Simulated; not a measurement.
# How much light CaS reflects

Oldhamite (CaS), space group Fm3̄m (No. 225); a = 5.686 Å. The response was computed with PBE, from independent transitions between the bands, on a mesh of 8 × 8 × 8 k-points, with Gaussian lines of 0.25 eV full width. The curve follows from the dielectric function.

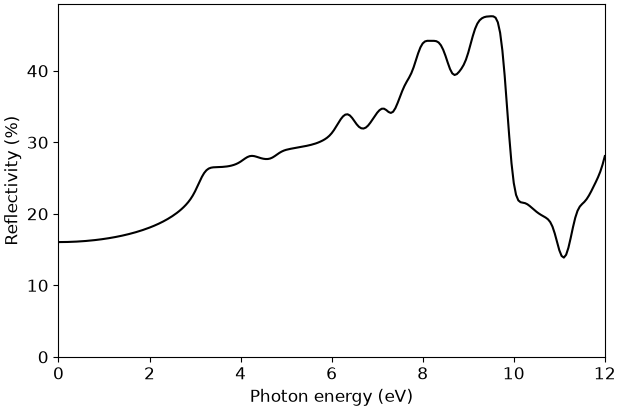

At normal incidence a surface in air reflects 18.1 % of light of 2.0 eV. In the range shown reflectivity peaks at 9.5 eV with 48 %.

Weak waves in the curves can still stem from the k-mesh. Excitons are missing, so measured absorption is stronger near its onset. Local fields are left out too. The smallest gap of all, 2.42 eV on the mesh, is indirect; the weak absorption that sets in there needs phonons and is missing here. PBE as a rule gives too small gaps, so direct absorption probably starts at a higher energy in the real crystal.

Measured cost: 3.5 s on 4 threads of Arm Neoverse V1, shared host (SCF and optical response, PBE, CaS, 2 atoms, k-mesh 7×7×7, cutoff 420 eV, dense mesh 8×8×8).
